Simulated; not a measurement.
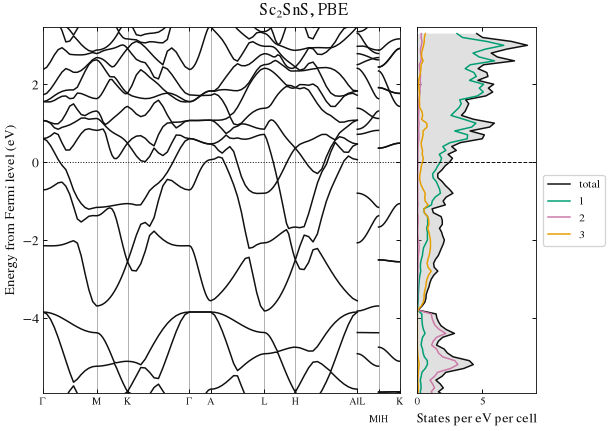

Band structure and density of states. Energies are counted from the Fermi level. The partial curves are projected on Löwdin-orthogonalised atomic shells.

The material is Sc₂SnS, space group P-3m1, 4 atoms in the cell; a = 3.54 Å, b = 3.54 Å, c = 7.75 Å, α = 90.00°, β = 90.00°, γ = 120.00°.

DFT PBE, scalar-relativistic, plane waves, PAW, no spin polarisation, 18×18×6 k mesh, 420 eV cutoff, Gaussian smearing of 0.1 eV.

Assign each number in the legend. The candidates: S 3p, Sc 3d, Sn 5p.

Answer. 1 is Sc 3d; 2 is S 3p; 3 is Sn 5p.

Is there a gap at the Fermi level?

Answer. A metal: 3 bands cross the Fermi level along this path.

The structure is an invented one, so it need not be a known or stable phase.

The PBE single point behind this (4 atoms in its input) took 3.2 min (wall time) on one thread of Intel Xeon at 2.5 GHz (Skylake/Cascade Lake), with a peak memory of 0.88 GiB. The host was shared with other jobs. The program was a development build.
